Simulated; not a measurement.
# AlNH (doublet): PBE, r2SCAN, PBE0, B3LYP, CAM-B3LYP over a scan of the distance Al1–H3, cc-pVDZ, part 2 of 3

Gaussian basis; cc-pVDZ, all electrons in the functionals. The steps go on from the part before.

### Step 14. PBE0, 1.414 Å

Contents of in.yaml:

```yaml
crystal:
  periodic: [false, false, false]
  atoms:
    - {symbol: Al, position_ang: [0.000000, 0.000000, 0.106198]}
    - {symbol: N, position_ang: [0.000000, 0.000000, -1.626396]}
    - {symbol: H, position_ang: [0.000000, 0.000000, 1.520198]}
basis:
  gaussian: {orbitals: cc-pVDZ}
magnetization: {spin_polarized: true, initial_magnetization: 1}
hamiltonian: {xc: {name: PBE0}}
output: {forces: true, orbitals: {seedname: orbitals}}
```

Started as:

```
dft run in.yaml --threads 1 --pin off --events-out ev --progress --plain --max-ram 8192MiB --backend cpu
```

Log:

```text
Functional definition: PBE0
  name "PBE0"
  cite "Adamo & Barone, J. Chem. Phys. 110, 6158 (1999) doi:10.1063/1.478522"
  cite "Perdew, Burke & Ernzerhof, Phys. Rev. Lett. 77, 3865 (1996) doi:10.1103/PhysRevLett.77.3865"
  parent pbe
  parameter a = 0.25
  parameter kappa = 0.804
  parameter beta = 0.06672455060314922
  exchange = (1 - a)*pbe_x(kappa = kappa, mu = beta*pi^2/3) + a*exact_x
  correlation = pbe_c(beta = beta)
360 factors; integrals over basis functions are off by at most 1.2e-3 eV
mean field evaluation 1: about -8087.3369 eV, gradient 3.4e1 eV
mean field evaluation 2: about -8006.9457 eV, gradient 9.1e1 eV
mean field evaluation 4: about -8093.8090 eV, gradient 2.6e0 eV
mean field evaluation 8: about -8093.8934 eV, gradient 1.1e-1 eV
mean field evaluation 16: about -8093.8941 eV, gradient 5.4e-4 eV
mean field evaluation 32: about -8093.8941 eV, gradient 3.3e-5 eV
mean field -8093.89414603 eV, -297.4451236280 hartree, gradient 3.3e-5 eV, S^2 0.770681; 3 other end points of the search recorded, 0 dependent functions left out
the calculation of the forces begins
reference -8093.89417147 eV, -297.4451245629 hartree; 11, 10 occupied and 26, 27 virtual orbitals, 360 factors
Total energy: -8093.89417147 eV, -297.4451245629 hartree
Atom 0 at     0.000000     0.000000     0.106198 Å, force    -0.000000    -0.000000    -2.649517 eV/Å
Atom 1 at     0.000000     0.000000    -1.626396 Å, force     0.000000     0.000000    -0.619783 eV/Å
Atom 2 at     0.000000     0.000000     1.520198 Å, force     0.000000     0.000000     3.269300 eV/Å
Dipole moment:     0.000000    -0.000000     0.815126 e Å
```

Wall time 1.3 s (1 thread of AMD EPYC 7R13, shared host).

From the report: ⟨S²⟩ of the determinant 0.771 (pure doublet: 0.75).

### Step 15. PBE0, 1.580 Å

Contents of in.yaml:

```yaml
crystal:
  periodic: [false, false, false]
  atoms:
    - {symbol: Al, position_ang: [0.000000, 0.000000, 0.050833]}
    - {symbol: N, position_ang: [0.000000, 0.000000, -1.681761]}
    - {symbol: H, position_ang: [0.000000, 0.000000, 1.630928]}
basis:
  gaussian: {orbitals: cc-pVDZ}
magnetization: {spin_polarized: true, initial_magnetization: 1}
hamiltonian: {xc: {name: PBE0}}
output: {orbitals: {seedname: orbitals}}
```

The command is unchanged.

Log, cut to the lines that bear on the results:

```text
Functional definition: PBE0
  name "PBE0"
  cite "Adamo & Barone, J. Chem. Phys. 110, 6158 (1999) doi:10.1063/1.478522"
  cite "Perdew, Burke & Ernzerhof, Phys. Rev. Lett. 77, 3865 (1996) doi:10.1103/PhysRevLett.77.3865"
  parent pbe
[...]
360 factors; integrals over basis functions are off by at most 1.0e-3 eV
[...]
mean field -8094.14924473 eV, -297.4544983325 hartree, gradient 5.0e-5 eV, S^2 0.770110; 2 other end points of the search recorded, 0 dependent functions left out
reference -8094.14927020 eV, -297.4544992685 hartree; 11, 10 occupied and 26, 27 virtual orbitals, 360 factors
Total energy: -8094.14927020 eV, -297.4544992685 hartree
```

Wall time 1.1 s (1 thread of AMD EPYC 7R13, shared host).

From the report: ⟨S²⟩ of the determinant 0.770 (pure doublet: 0.75).

### Step 16. PBE0, 1.743 Å

Contents of in.yaml:

```yaml
crystal:
  periodic: [false, false, false]
  atoms:
    - {symbol: Al, position_ang: [0.000000, 0.000000, -0.003469]}
    - {symbol: N, position_ang: [0.000000, 0.000000, -1.736063]}
    - {symbol: H, position_ang: [0.000000, 0.000000, 1.739531]}
basis:
  gaussian: {orbitals: cc-pVDZ}
magnetization: {spin_polarized: true, initial_magnetization: 1}
hamiltonian: {xc: {name: PBE0}}
output: {orbitals: {seedname: orbitals}}
```

Launched as before.

Log, cut to the lines that bear on the results:

```text
Functional definition: PBE0
  name "PBE0"
  cite "Adamo & Barone, J. Chem. Phys. 110, 6158 (1999) doi:10.1063/1.478522"
  cite "Perdew, Burke & Ernzerhof, Phys. Rev. Lett. 77, 3865 (1996) doi:10.1103/PhysRevLett.77.3865"
  parent pbe
[...]
360 factors; integrals over basis functions are off by at most 8.9e-4 eV
[...]
mean field -8094.02211063 eV, -297.4498262405 hartree, gradient 2.0e-5 eV, S^2 0.770332; 2 other end points of the search recorded, 0 dependent functions left out
reference -8094.02213592 eV, -297.4498271699 hartree; 11, 10 occupied and 26, 27 virtual orbitals, 360 factors
Total energy: -8094.02213592 eV, -297.4498271699 hartree
```

Run time: 1.2 s. Hardware: 1 thread of AMD EPYC 7R13, shared host.

From the report: ⟨S²⟩ of the determinant 0.770 (pure doublet: 0.75).

From 1.580 Å: +12.3 kJ/mol.

### Step 17. PBE0, 2.229 Å

Contents of in.yaml:

```yaml
crystal:
  periodic: [false, false, false]
  atoms:
    - {symbol: Al, position_ang: [0.000000, 0.000000, -0.165469]}
    - {symbol: N, position_ang: [0.000000, 0.000000, -1.898063]}
    - {symbol: H, position_ang: [0.000000, 0.000000, 2.063531]}
basis:
  gaussian: {orbitals: cc-pVDZ}
magnetization: {spin_polarized: true, initial_magnetization: 1}
hamiltonian: {xc: {name: PBE0}}
output: {orbitals: {seedname: orbitals}}
```

Launched as before.

Log, cut to the lines that bear on the results:

```text
Functional definition: PBE0
  name "PBE0"
  cite "Adamo & Barone, J. Chem. Phys. 110, 6158 (1999) doi:10.1063/1.478522"
  cite "Perdew, Burke & Ernzerhof, Phys. Rev. Lett. 77, 3865 (1996) doi:10.1103/PhysRevLett.77.3865"
  parent pbe
[...]
360 factors; integrals over basis functions are off by at most 1.0e-3 eV
[...]
mean field -8092.86334359 eV, -297.4072423373 hartree, gradient 1.9e-5 eV, S^2 0.813310; 5 other end points of the search recorded, 0 dependent functions left out
reference -8092.86336917 eV, -297.4072432771 hartree; 11, 10 occupied and 26, 27 virtual orbitals, 360 factors
Total energy: -8092.86336917 eV, -297.4072432771 hartree
```

Run time: 2.6 s. Hardware: 1 thread of AMD EPYC 7R13, shared host.

From the report: ⟨S²⟩ of the determinant 0.813 (pure doublet: 0.75).

From 1.580 Å: +124.1 kJ/mol.

The fields below are evaluated on a grid from the run's orbitals.

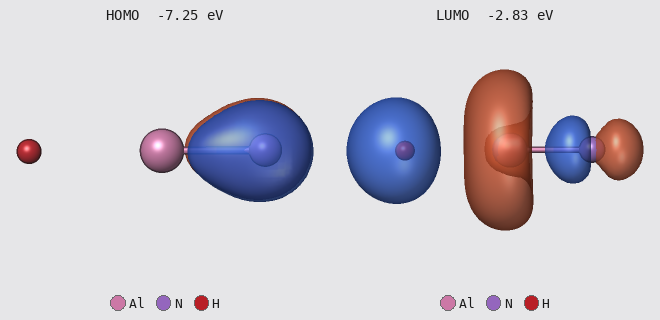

PBE0/cc-pVDZ orbitals (alpha spin) near the gap, drawn at the value that encloses 70 % of each; the two colours are the two signs.

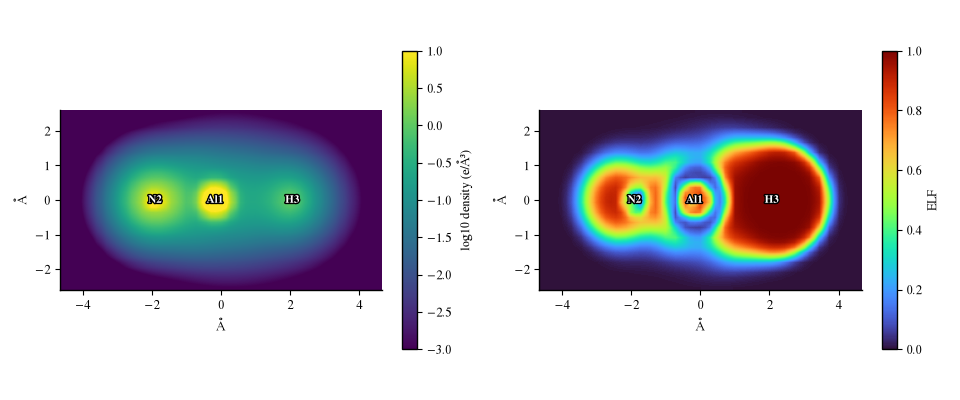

Density (left) and ELF (right) in a plane through or near 3 of the atoms.

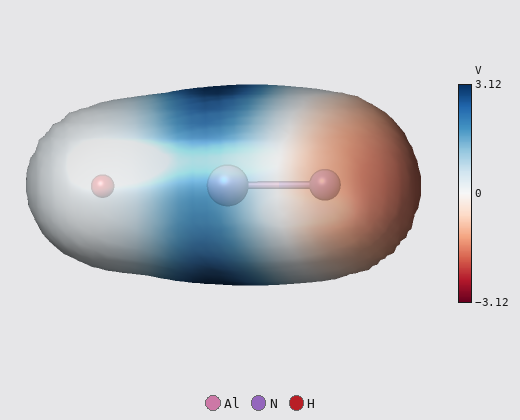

The potential that a unit positive charge feels on the 0.002 e/bohr³ surface, from -1.69 V near N2 to 3.12 V near Al1.

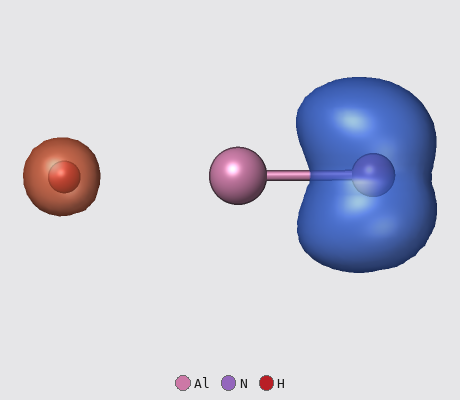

Spin density at ±0.05 e/Å³ (alpha excess blue, beta excess red).

### Step 18. PBE0, 2.960 Å

Contents of in.yaml:

```yaml
crystal:
  periodic: [false, false, false]
  atoms:
    - {symbol: Al, position_ang: [0.000000, 0.000000, -0.409135]}
    - {symbol: N, position_ang: [0.000000, 0.000000, -2.141729]}
    - {symbol: H, position_ang: [0.000000, 0.000000, 2.550865]}
basis:
  gaussian: {orbitals: cc-pVDZ}
magnetization: {spin_polarized: true, initial_magnetization: 1}
hamiltonian: {xc: {name: PBE0}}
output: {forces: true, orbitals: {seedname: orbitals}}
```

The command is unchanged.

Log:

```text
Functional definition: PBE0
  name "PBE0"
  cite "Adamo & Barone, J. Chem. Phys. 110, 6158 (1999) doi:10.1063/1.478522"
  cite "Perdew, Burke & Ernzerhof, Phys. Rev. Lett. 77, 3865 (1996) doi:10.1103/PhysRevLett.77.3865"
  parent pbe
  parameter a = 0.25
  parameter kappa = 0.804
  parameter beta = 0.06672455060314922
  exchange = (1 - a)*pbe_x(kappa = kappa, mu = beta*pi^2/3) + a*exact_x
  correlation = pbe_c(beta = beta)
360 factors; integrals over basis functions are off by at most 7.6e-4 eV
mean field evaluation 1: about -8066.3045 eV, gradient 6.0e1 eV
mean field evaluation 2: about -7908.0367 eV, gradient 1.1e2 eV
mean field evaluation 4: about -8087.1110 eV, gradient 2.3e1 eV
mean field evaluation 8: about -8090.3770 eV, gradient 9.1e-1 eV
mean field evaluation 16: about -8090.6464 eV, gradient 1.9e-1 eV
mean field evaluation 32: about -8091.4884 eV, gradient 2.5e-5 eV
mean field evaluation 64: about -8090.3584 eV, gradient 1.1e0 eV
mean field evaluation 96: about -8091.1127 eV, gradient 1.0e0 eV
mean field -8091.75769570 eV, -297.3666105266 hartree, gradient 8.2e-7 eV, S^2 1.618752; 9 other end points of the search recorded, 0 dependent functions left out
the calculation of the forces begins
reference -8091.75772266 eV, -297.3666115173 hartree; 11, 10 occupied and 26, 27 virtual orbitals, 360 factors
Total energy: -8091.75772266 eV, -297.3666115173 hartree
Atom 0 at     0.000000     0.000000    -0.409135 Å, force     0.000000     0.000000     2.296364 eV/Å
Atom 1 at     0.000000     0.000000    -2.141729 Å, force    -0.000000    -0.000000    -1.745693 eV/Å
Atom 2 at     0.000000     0.000000     2.550865 Å, force    -0.000000    -0.000000    -0.550670 eV/Å
Dipole moment:     0.000000    -0.000000     0.427471 e Å
```

Wall time 6 s (1 thread of AMD EPYC 7R13, shared host).

From the report: ⟨S²⟩ of the determinant 1.619 (pure doublet: 0.75). The determinant is far from a pure spin state, so its energy mixes those of several spin states (harmless only where they are near-degenerate, as at dissociation).

From 1.580 Å: +230.7 kJ/mol.

### Step 19. PBE0, 4.292 Å

Contents of in.yaml:

```yaml
crystal:
  periodic: [false, false, false]
  atoms:
    - {symbol: Al, position_ang: [0.000000, 0.000000, -0.853135]}
    - {symbol: N, position_ang: [0.000000, 0.000000, -2.585729]}
    - {symbol: H, position_ang: [0.000000, 0.000000, 3.438865]}
basis:
  gaussian: {orbitals: cc-pVDZ}
magnetization: {spin_polarized: true, initial_magnetization: 1}
hamiltonian: {xc: {name: PBE0}}
output: {forces: true, orbitals: {seedname: orbitals}}
```

Same command.

Log:

```text
Functional definition: PBE0
  name "PBE0"
  cite "Adamo & Barone, J. Chem. Phys. 110, 6158 (1999) doi:10.1063/1.478522"
  cite "Perdew, Burke & Ernzerhof, Phys. Rev. Lett. 77, 3865 (1996) doi:10.1103/PhysRevLett.77.3865"
  parent pbe
  parameter a = 0.25
  parameter kappa = 0.804
  parameter beta = 0.06672455060314922
  exchange = (1 - a)*pbe_x(kappa = kappa, mu = beta*pi^2/3) + a*exact_x
  correlation = pbe_c(beta = beta)
361 factors; integrals over basis functions are off by at most 3.7e-4 eV
mean field evaluation 1: about -8062.7881 eV, gradient 6.1e1 eV
mean field evaluation 2: about -7902.7577 eV, gradient 1.1e2 eV
mean field evaluation 4: about -8086.6150 eV, gradient 2.5e1 eV
mean field evaluation 8: about -8090.2564 eV, gradient 7.9e-1 eV
mean field evaluation 16: about -8090.4347 eV, gradient 1.3e-1 eV
mean field evaluation 32: about -8091.2340 eV, gradient 1.3e-5 eV
mean field evaluation 64: about -8090.3397 eV, gradient 9.5e-1 eV
mean field evaluation 96: about -8090.5063 eV, gradient 6.2e-1 eV
mean field -8091.56245821 eV, -297.3594356813 hartree, gradient 2.1e-6 eV, S^2 1.770894; 8 other end points of the search recorded, 0 dependent functions left out
the calculation of the forces begins
reference -8091.56248777 eV, -297.3594367675 hartree; 11, 10 occupied and 26, 27 virtual orbitals, 361 factors
Total energy: -8091.56248777 eV, -297.3594367675 hartree
Atom 0 at     0.000000     0.000000    -0.853135 Å, force     0.000000     0.000000     1.963949 eV/Å
Atom 1 at     0.000000     0.000000    -2.585729 Å, force    -0.000000    -0.000000    -1.944419 eV/Å
Atom 2 at     0.000000     0.000000     3.438865 Å, force    -0.000000    -0.000000    -0.019530 eV/Å
Dipole moment:     0.000000    -0.000000     0.473372 e Å
```

It took 7 s on 1 thread of AMD EPYC 7R13, shared host.

From the report: ⟨S²⟩ of the determinant 1.771 (pure doublet: 0.75). The determinant is far from a pure spin state, so its energy mixes those of several spin states (harmless only where they are near-degenerate, as at dissociation).

From 1.580 Å: +249.6 kJ/mol.

### Step 20. B3LYP, 1.414 Å

Contents of in.yaml:

```yaml
crystal:
  periodic: [false, false, false]
  atoms:
    - {symbol: Al, position_ang: [0.000000, 0.000000, 0.106198]}
    - {symbol: N, position_ang: [0.000000, 0.000000, -1.626396]}
    - {symbol: H, position_ang: [0.000000, 0.000000, 1.520198]}
basis:
  gaussian: {orbitals: cc-pVDZ}
magnetization: {spin_polarized: true, initial_magnetization: 1}
hamiltonian: {xc: {name: B3LYP}}
```

The command is unchanged.

Log, cut to the lines that bear on the results:

```text
Functional definition: B3LYP
  name "B3LYP"
  cite "Stephens, Devlin, Chabalowski & Frisch, J. Phys. Chem. 98, 11623 (1994) doi:10.1021/j100096a001"
  cite "Becke, Phys. Rev. A 38, 3098 (1988) doi:10.1103/PhysRevA.38.3098"
  cite "Lee, Yang & Parr, Phys. Rev. B 37, 785 (1988) doi:10.1103/PhysRevB.37.785"
  cite "Vosko, Wilk & Nusair, Can. J. Phys. 58, 1200 (1980) doi:10.1139/p80-159"
[...]
360 factors; integrals over basis functions are off by at most 1.2e-3 eV
[...]
mean field -8099.49971693 eV, -297.6511245592 hartree, gradient 5.4e-5 eV, S^2 0.766138; 1 other end points of the search recorded, 0 dependent functions left out
reference -8099.49991203 eV, -297.6511317287 hartree; 11, 10 occupied and 26, 27 virtual orbitals, 360 factors
Total energy: -8099.49991203 eV, -297.6511317287 hartree
```

Wall time 1.1 s (1 thread of AMD EPYC 7R13, shared host).

From the report: ⟨S²⟩ of the determinant 0.766 (pure doublet: 0.75).

### Step 21. B3LYP, 1.580 Å

Contents of in.yaml:

```yaml
crystal:
  periodic: [false, false, false]
  atoms:
    - {symbol: Al, position_ang: [0.000000, 0.000000, 0.050833]}
    - {symbol: N, position_ang: [0.000000, 0.000000, -1.681761]}
    - {symbol: H, position_ang: [0.000000, 0.000000, 1.630928]}
basis:
  gaussian: {orbitals: cc-pVDZ}
magnetization: {spin_polarized: true, initial_magnetization: 1}
hamiltonian: {xc: {name: B3LYP}}
```

Same command.

Log, cut to the lines that bear on the results:

```text
Functional definition: B3LYP
  name "B3LYP"
  cite "Stephens, Devlin, Chabalowski & Frisch, J. Phys. Chem. 98, 11623 (1994) doi:10.1021/j100096a001"
  cite "Becke, Phys. Rev. A 38, 3098 (1988) doi:10.1103/PhysRevA.38.3098"
  cite "Lee, Yang & Parr, Phys. Rev. B 37, 785 (1988) doi:10.1103/PhysRevB.37.785"
  cite "Vosko, Wilk & Nusair, Can. J. Phys. 58, 1200 (1980) doi:10.1139/p80-159"
[...]
360 factors; integrals over basis functions are off by at most 1.0e-3 eV
[...]
mean field -8099.74162515 eV, -297.6600145222 hartree, gradient 2.1e-5 eV, S^2 0.765937; 1 other end points of the search recorded, 0 dependent functions left out
reference -8099.74182197 eV, -297.6600217554 hartree; 11, 10 occupied and 26, 27 virtual orbitals, 360 factors
Total energy: -8099.74182197 eV, -297.6600217554 hartree
```

Wall time 1.1 s (1 thread of AMD EPYC 7R13, shared host).

From the report: ⟨S²⟩ of the determinant 0.766 (pure doublet: 0.75).

### Step 22. B3LYP, 1.743 Å

Contents of in.yaml:

```yaml
crystal:
  periodic: [false, false, false]
  atoms:
    - {symbol: Al, position_ang: [0.000000, 0.000000, -0.003469]}
    - {symbol: N, position_ang: [0.000000, 0.000000, -1.736063]}
    - {symbol: H, position_ang: [0.000000, 0.000000, 1.739531]}
basis:
  gaussian: {orbitals: cc-pVDZ}
magnetization: {spin_polarized: true, initial_magnetization: 1}
hamiltonian: {xc: {name: B3LYP}}
```

The command is unchanged.

Log, cut to the lines that bear on the results:

```text
Functional definition: B3LYP
  name "B3LYP"
  cite "Stephens, Devlin, Chabalowski & Frisch, J. Phys. Chem. 98, 11623 (1994) doi:10.1021/j100096a001"
  cite "Becke, Phys. Rev. A 38, 3098 (1988) doi:10.1103/PhysRevA.38.3098"
  cite "Lee, Yang & Parr, Phys. Rev. B 37, 785 (1988) doi:10.1103/PhysRevB.37.785"
  cite "Vosko, Wilk & Nusair, Can. J. Phys. 58, 1200 (1980) doi:10.1139/p80-159"
[...]
360 factors; integrals over basis functions are off by at most 8.9e-4 eV
[...]
mean field -8099.61035931 eV, -297.6551905917 hartree, gradient 4.3e-5 eV, S^2 0.766441; 2 other end points of the search recorded, 0 dependent functions left out
reference -8099.61055649 eV, -297.6551978379 hartree; 11, 10 occupied and 26, 27 virtual orbitals, 360 factors
Total energy: -8099.61055649 eV, -297.6551978379 hartree
```

Run time: 1.1 s. Hardware: 1 thread of AMD EPYC 7R13, shared host.

From the report: ⟨S²⟩ of the determinant 0.766 (pure doublet: 0.75).

From 1.580 Å: +12.7 kJ/mol.

### Step 23. B3LYP, 2.229 Å

Contents of in.yaml:

```yaml
crystal:
  periodic: [false, false, false]
  atoms:
    - {symbol: Al, position_ang: [0.000000, 0.000000, -0.165469]}
    - {symbol: N, position_ang: [0.000000, 0.000000, -1.898063]}
    - {symbol: H, position_ang: [0.000000, 0.000000, 2.063531]}
basis:
  gaussian: {orbitals: cc-pVDZ}
magnetization: {spin_polarized: true, initial_magnetization: 1}
hamiltonian: {xc: {name: B3LYP}}
```

Same command.

Log, cut to the lines that bear on the results:

```text
Functional definition: B3LYP
  name "B3LYP"
  cite "Stephens, Devlin, Chabalowski & Frisch, J. Phys. Chem. 98, 11623 (1994) doi:10.1021/j100096a001"
  cite "Becke, Phys. Rev. A 38, 3098 (1988) doi:10.1103/PhysRevA.38.3098"
  cite "Lee, Yang & Parr, Phys. Rev. B 37, 785 (1988) doi:10.1103/PhysRevB.37.785"
  cite "Vosko, Wilk & Nusair, Can. J. Phys. 58, 1200 (1980) doi:10.1139/p80-159"
[...]
360 factors; integrals over basis functions are off by at most 1.0e-3 eV
[...]
mean field -8098.47533838 eV, -297.6134793419 hartree, gradient 1.3e-5 eV, S^2 0.805029; 5 other end points of the search recorded, 0 dependent functions left out
reference -8098.47554146 eV, -297.6134868047 hartree; 11, 10 occupied and 26, 27 virtual orbitals, 360 factors
Total energy: -8098.47554146 eV, -297.6134868047 hartree
```

Wall time 2.5 s (1 thread of AMD EPYC 7R13, shared host).

From the report: ⟨S²⟩ of the determinant 0.805 (pure doublet: 0.75).

From 1.580 Å: +122.2 kJ/mol.

### Step 24. B3LYP, 2.960 Å

Contents of in.yaml:

```yaml
crystal:
  periodic: [false, false, false]
  atoms:
    - {symbol: Al, position_ang: [0.000000, 0.000000, -0.409135]}
    - {symbol: N, position_ang: [0.000000, 0.000000, -2.141729]}
    - {symbol: H, position_ang: [0.000000, 0.000000, 2.550865]}
basis:
  gaussian: {orbitals: cc-pVDZ}
magnetization: {spin_polarized: true, initial_magnetization: 1}
hamiltonian: {xc: {name: B3LYP}}
```

The command is unchanged.

Log, cut to the lines that bear on the results:

```text
Functional definition: B3LYP
  name "B3LYP"
  cite "Stephens, Devlin, Chabalowski & Frisch, J. Phys. Chem. 98, 11623 (1994) doi:10.1021/j100096a001"
  cite "Becke, Phys. Rev. A 38, 3098 (1988) doi:10.1103/PhysRevA.38.3098"
  cite "Lee, Yang & Parr, Phys. Rev. B 37, 785 (1988) doi:10.1103/PhysRevB.37.785"
  cite "Vosko, Wilk & Nusair, Can. J. Phys. 58, 1200 (1980) doi:10.1139/p80-159"
[...]
360 factors; integrals over basis functions are off by at most 7.6e-4 eV
[...]
mean field -8097.33285957 eV, -297.5714940197 hartree, gradient 4.4e-6 eV, S^2 1.552759; 9 other end points of the search recorded, 0 dependent functions left out
reference -8097.33307140 eV, -297.5715018046 hartree; 11, 10 occupied and 26, 27 virtual orbitals, 360 factors
Total energy: -8097.33307140 eV, -297.5715018046 hartree
```

Run time: 6.5 s. Hardware: 1 thread of AMD EPYC 7R13, shared host.

From the report: ⟨S²⟩ of the determinant 1.553 (pure doublet: 0.75). The determinant is far from a pure spin state, so its energy mixes those of several spin states (harmless only where they are near-degenerate, as at dissociation).

From 1.580 Å: +232.4 kJ/mol.

### Step 25. B3LYP, 4.292 Å

Contents of in.yaml:

```yaml
crystal:
  periodic: [false, false, false]
  atoms:
    - {symbol: Al, position_ang: [0.000000, 0.000000, -0.853135]}
    - {symbol: N, position_ang: [0.000000, 0.000000, -2.585729]}
    - {symbol: H, position_ang: [0.000000, 0.000000, 3.438865]}
basis:
  gaussian: {orbitals: cc-pVDZ}
magnetization: {spin_polarized: true, initial_magnetization: 1}
hamiltonian: {xc: {name: B3LYP}}
```

Launched as before.

Log, cut to the lines that bear on the results:

```text
Functional definition: B3LYP
  name "B3LYP"
  cite "Stephens, Devlin, Chabalowski & Frisch, J. Phys. Chem. 98, 11623 (1994) doi:10.1021/j100096a001"
  cite "Becke, Phys. Rev. A 38, 3098 (1988) doi:10.1103/PhysRevA.38.3098"
  cite "Lee, Yang & Parr, Phys. Rev. B 37, 785 (1988) doi:10.1103/PhysRevB.37.785"
  cite "Vosko, Wilk & Nusair, Can. J. Phys. 58, 1200 (1980) doi:10.1139/p80-159"
[...]
361 factors; integrals over basis functions are off by at most 3.7e-4 eV
[...]
mean field -8097.06799834 eV, -297.5617605490 hartree, gradient 2.0e-6 eV, S^2 1.764403; 8 other end points of the search recorded, 0 dependent functions left out
reference -8097.06823072 eV, -297.5617690888 hartree; 11, 10 occupied and 26, 27 virtual orbitals, 361 factors
Total energy: -8097.06823072 eV, -297.5617690888 hartree
```

Wall time 5 s (1 thread of AMD EPYC 7R13, shared host).

From the report: ⟨S²⟩ of the determinant 1.764 (pure doublet: 0.75). The determinant is far from a pure spin state, so its energy mixes those of several spin states (harmless only where they are near-degenerate, as at dissociation).

From 1.580 Å: +258.0 kJ/mol.

### Step 26. CAM-B3LYP, 1.414 Å

Contents of in.yaml:

```yaml
crystal:
  periodic: [false, false, false]
  atoms:
    - {symbol: Al, position_ang: [0.000000, 0.000000, 0.106198]}
    - {symbol: N, position_ang: [0.000000, 0.000000, -1.626396]}
    - {symbol: H, position_ang: [0.000000, 0.000000, 1.520198]}
basis:
  gaussian: {orbitals: cc-pVDZ}
magnetization: {spin_polarized: true, initial_magnetization: 1}
hamiltonian: {xc: {name: CAM-B3LYP}}
```

The command is unchanged.

Log, cut to the lines that bear on the results:

```text
Functional definition: CAM-B3LYP
  name "CAM-B3LYP"
  cite "Yanai, Tew & Handy, Chem. Phys. Lett. 393, 51 (2004) doi:10.1016/j.cplett.2004.06.011"
  cite "Iikura, Tsuneda, Yanai & Hirao, J. Chem. Phys. 115, 3540 (2001) doi:10.1063/1.1383587"
  cite "Becke, Phys. Rev. A 38, 3098 (1988) doi:10.1103/PhysRevA.38.3098"
  cite "Lee, Yang & Parr, Phys. Rev. B 37, 785 (1988) doi:10.1103/PhysRevB.37.785"
[...]
360 factors; integrals over basis functions are off by at most 1.2e-3 eV
126 factors; integrals over basis functions are off by at most 2.5e-5 eV
[...]
mean field -8098.17091031 eV, -297.6022918166 hartree, gradient 4.0e-5 eV, S^2 0.768720; 1 other end points of the search recorded, 0 dependent functions left out
reference -8098.17100507 eV, -297.6022952987 hartree; 11, 10 occupied and 26, 27 virtual orbitals, 360 factors
Total energy: -8098.17100507 eV, -297.6022952987 hartree
```

It took 1.3 s on 1 thread of AMD EPYC 7R13, shared host.

From the report: ⟨S²⟩ of the determinant 0.769 (pure doublet: 0.75).

[end of part 2 of 3]
